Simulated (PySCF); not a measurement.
# C2H6B2 (SMILES B/C=C/B) at PBE0/STO-3G

Aim: the vertical ionisation energy of C2H6B2 at PBE0/STO-3G, from 2 runs. 

The results are computed with PySCF 2.14.0.

## Step 1: Starting point

C2H6B2 has 10 atoms, charge 0, and is taken as a singlet. SMILES: `B/C=C/B`. The coordinates come from a PBE0-D4/def2-TZVP relaxation.

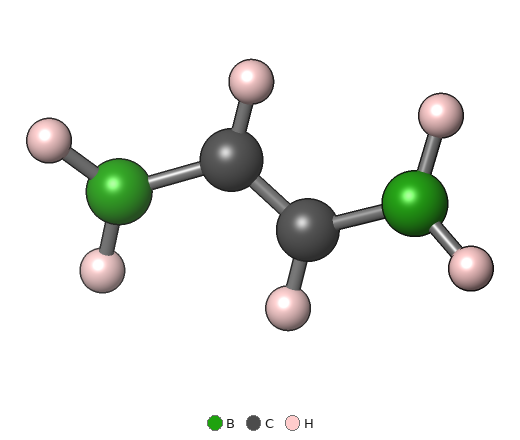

Viewed from a chosen angle; boron green, carbon dark grey, hydrogen pink.

## Step 2: The energy at PBE0/STO-3G

geometry.xyz reads:

```xyz
10

B     -1.162600     1.566700    -0.249000
C      0.069900     0.679000     0.030500
C      0.060000    -0.644700    -0.246200
B      1.146900    -1.589600     0.311300
H     -1.963600     1.205700    -1.062200
H     -1.346400     2.586500     0.348500
H      0.939100     1.067700     0.562900
H     -0.807900    -1.032700    -0.781200
H      0.944100    -2.760000     0.453000
H      2.203500    -1.129700     0.635500
```

input.py reads:

```python
from pyscf import gto, dft

molecule = gto.M(
    atom='geometry.xyz',
    verbose=4,
    max_memory=1860,
    basis='sto-3g',
)

ks = dft.RKS(molecule)
ks.xc = 'pbe0'
ks.grids.level = 4
ks.conv_tol = 1e-10
ks.kernel()
if not ks.converged:
    ks = ks.newton().run(ks.mo_coeff, ks.mo_occ)

e_final = ks.e_tot
print('E(%s) = %.9f' % ('PBE0', e_final))
```

Run with:

```sh
$ OMP_NUM_THREADS=1 python input.py
```

Output:

```text
PySCF version 2.14.0

[INPUT] num. atoms = 10
[INPUT] num. electrons = 28
[INPUT] charge = 0
[INPUT] spin (= nelec alpha-beta = 2S) = 0
[INPUT] symmetry False subgroup None
[INPUT] Mole.unit = angstrom
[INPUT] Symbol           X                Y                Z      unit          X                Y                Z       unit  Magmom
[INPUT]  1 B     -1.162600000000   1.566700000000  -0.249000000000 AA   -2.196995592419   2.960633919356  -0.470541805017 Bohr   0.0
[INPUT]  2 C      0.069900000000   0.679000000000   0.030500000000 AA    0.132091856107   1.283124038580   0.057636646799 Bohr   0.0
[INPUT]  3 C      0.060000000000  -0.644700000000  -0.246200000000 AA    0.113383567474  -1.218306432507  -0.465250571868 Bohr   0.0
[INPUT]  4 B      1.146900000000  -1.589600000000   0.311300000000 AA    2.167326892264  -3.003908647609   0.588271742577 Bohr   0.0
[INPUT]  5 H     -1.963600000000   1.205700000000  -1.062200000000 AA   -3.710666218196   2.278442788388  -2.007267089513 Bohr   0.0
[INPUT]  6 H     -1.346400000000   2.586500000000   0.348500000000 AA   -2.544327254114   4.887776621188   0.658569554411 Bohr   0.0
[INPUT]  7 H      0.939100000000   1.067700000000   0.562900000000 AA    1.774641803579   2.017660583198   1.063726835518 Bohr   0.0
[INPUT]  8 H     -0.807900000000  -1.032700000000  -0.781200000000 AA   -1.526709736036  -1.951520168838  -1.476254048510 Bohr   0.0
[INPUT]  9 H      0.944100000000  -2.760000000000   0.453000000000 AA    1.784090434202  -5.215644103800   0.856045934428 Bohr   0.0
[INPUT] 10 H      2.203500000000  -1.129700000000   0.635500000000 AA    4.164011515479  -2.134823602921   1.200920952161 Bohr   0.0

nuclear repulsion = 86.6358167081041
number of shells = 18
number of NR pGTOs = 78
number of NR cGTOs = 26
basis = sto-3g
ecp = {}

******** <class 'pyscf.dft.rks.RKS'> ********
method = RKS
initial guess = minao
damping factor = 0
level_shift factor = 0
DIIS = <class 'pyscf.scf.diis.CDIIS'>
diis_start_cycle = 1
diis_space = 8
diis_damp = 0
SCF conv_tol = 1e-10
SCF conv_tol_grad = None
SCF max_cycles = 50
direct_scf = True
direct_scf_tol = 1e-13
XC library pyscf.dft.libxc version 7.0.0
    S. Lehtola, C. Steigemann, M. J.T. Oliveira, and M. A.L. Marques.,  SoftwareX 7, 1–5 (2018)
XC functionals = pbe0
radial grids:
    Treutler-Ahlrichs [JCP 102, 346 (1995); DOI:10.1063/1.469408] (M4) radial grids

becke partition: Becke, JCP 88, 2547 (1988); DOI:10.1063/1.454033
pruning grids: <function nwchem_prune>
grids dens level: 4
symmetrized grids: False
atomic radii adjust function: <function treutler_atomic_radii_adjust>
small_rho_cutoff = 0
Set gradient conv threshold to 1e-05
Initial guess from minao.
tot grids = 207672
init E= -127.770804429619
  HOMO = -0.290784927602904  LUMO = -0.106489929341744  gap/eV = 5.01492
cycle= 1 E= -127.703423428632  delta_E= 0.0674  |g|= 0.134  |ddm|= 3.76
  HOMO = -0.241303397668871  LUMO = -0.0258833765611909  gap/eV = 5.86188
cycle= 2 E= -127.70818809981  delta_E= -0.00476  |g|= 0.0848  |ddm|= 0.333
  HOMO = -0.256687513708379  LUMO = -0.0254524505870001  gap/eV = 6.29223
cycle= 3 E= -127.710678844056  delta_E= -0.00249  |g|= 0.0148  |ddm|= 0.139
  HOMO = -0.252181955412354  LUMO = -0.022918358618923  gap/eV = 6.23858
cycle= 4 E= -127.710754339147  delta_E= -7.55e-05  |g|= 0.00204  |ddm|= 0.0241
  HOMO = -0.25288259708607  LUMO = -0.0235745928581444  gap/eV = 6.23979
cycle= 5 E= -127.71075599267  delta_E= -1.65e-06  |g|= 0.000307  |ddm|= 0.00365
  HOMO = -0.252852156238454  LUMO = -0.0235205723325507  gap/eV = 6.24043
cycle= 6 E= -127.710755998559  delta_E= -5.89e-09  |g|= 0.0003  |ddm|= 0.000694
  HOMO = -0.252845649402397  LUMO = -0.0235130559989696  gap/eV = 6.24046
cycle= 7 E= -127.710756027481  delta_E= -2.89e-08  |g|= 2.62e-05  |ddm|= 0.000364
  HOMO = -0.252841735061336  LUMO = -0.0235111886670623  gap/eV = 6.24040
cycle= 8 E= -127.710756027746  delta_E= -2.65e-10  |g|= 9.14e-07  |ddm|= 4.49e-05
  HOMO = -0.252841622330223  LUMO = -0.0235111422314846  gap/eV = 6.24040
cycle= 9 E= -127.710756027746  delta_E= -4.26e-13  |g|= 1.08e-07  |ddm|= 2.13e-06
  HOMO = -0.252841640120606  LUMO = -0.0235111481784018  gap/eV = 6.24040
Extra cycle  E= -127.710756027747  delta_E= -2.27e-13  |g|= 4.01e-08  |ddm|= 2.86e-07
converged SCF energy = -127.710756027747
E(PBE0) = -127.710756028
```

Wall time 4.2 s (1 thread of Arm Neoverse V1, shared host); peak memory 0.23 GiB.

## Step 3: The doublet cation at the same level

input.py reads:

```python
from pyscf import gto, dft

mol = gto.M(
    atom=[
    ('B', (-1.162600, 1.566700, -0.249000)),
    ('C', (0.069900, 0.679000, 0.030500)),
    ('C', (0.060000, -0.644700, -0.246200)),
    ('B', (1.146900, -1.589600, 0.311300)),
    ('H', (-1.963600, 1.205700, -1.062200)),
    ('H', (-1.346400, 2.586500, 0.348500)),
    ('H', (0.939100, 1.067700, 0.562900)),
    ('H', (-0.807900, -1.032700, -0.781200)),
    ('H', (0.944100, -2.760000, 0.453000)),
    ('H', (2.203500, -1.129700, 0.635500)),
],
    verbose=3,
    charge=1,
    spin=1,
    basis='sto-3g',
    max_memory=1860,
)

mf = dft.UKS(mol, xc='pbe0')
mf.grids.level = 4
mf.conv_tol = 1e-10
mf.kernel()
if not mf.converged:
    mf = mf.newton().run(mf.mo_coeff, mf.mo_occ)

e_tot = mf.e_tot
print('Final energy', e_tot)
```

Run with:

```sh
$ OMP_NUM_THREADS=1 python input.py
```

Output:

```text
WARN: HOMO -0.290784927602904 >= LUMO -0.290784927602903

converged SCF energy = -127.360609549022  <S^2> = 0.75583783  2S+1 = 2.0058293
Final energy -127.36060954902241
```

It took 8.4 s on 1 thread of Arm Neoverse V1, shared host; peak memory 0.23 GiB.

## Step 4: What came out

At PBE0/STO-3G:

| quantity | value |
| --- | --- |
| singlet C2H6B2: total energy | -127.71076 Eh |
| singlet C2H6B2: dipole moment | 0.00 D |
| singlet C2H6B2: HOMO energy | -6.88 eV |
| singlet C2H6B2: LUMO energy | -0.64 eV |
| singlet C2H6B2: HOMO–LUMO gap | 6.24 eV |
| doublet cation: total energy | -127.36061 Eh |
| doublet cation: HOMO energy (highest over α and β) | -14.51 eV |
| doublet cation: LUMO energy (lowest over α and β) | -12.11 eV |
| doublet cation: ⟨S²⟩ | 0.756 |
| vertical ionisation energy (to the doublet cation) | 9.528 eV |

In words: Removing an electron at fixed nuclei costs 9.53 eV (919 kJ/mol). The negative HOMO energy of the first species, 6.88 eV, lies 2.65 eV below that difference. In a minimal basis such a difference can be off by several eV, whatever the method. Mulliken charges (singlet C2H6B2) run from -0.15 on C2 to +0.15 on B1; they depend strongly on the basis. Mulliken charges (doublet cation) run from -0.02 on C2 to +0.24 on B1.
